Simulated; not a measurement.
# CdF₂: vibrational heat capacity

CdF₂ (space group Fm3̄m, No. 225), a = 5.297 Å. The phonons behind the curve were computed with LDA from displaced atoms in supercells that cover a 6 × 6 × 6 mesh of wavevectors (a plane-wave cutoff of 420 eV and 6 × 6 × 6 k-points for the unit cell), at the computed lattice constants.

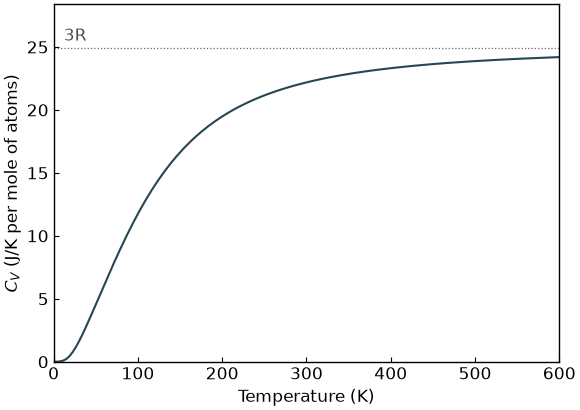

At 300 K the heat capacity is 22.2 J/K per mole of atoms, 89 % of the classical 3R = 24.9. Half of 3R is reached at 106 K and 90 % at 317 K. The highest phonon frequency is 414 cm⁻¹, which corresponds to 595 K: far below that temperature the stiffest modes are hardly excited. The calculation is harmonic and at constant volume, so a measured heat capacity at constant pressure lies somewhat higher at high temperature.

Measured cost: 34 min on 16 threads of Arm Neoverse N1, shared host (finite-displacement phonons and thermal conductivity, LDA, CdF2, 3 atoms in the unit cell, k-mesh 6×6×6, cutoff 420 eV, q-mesh 6×6×6, third-order supercell 3×3×3, dense mesh 21×21×21).
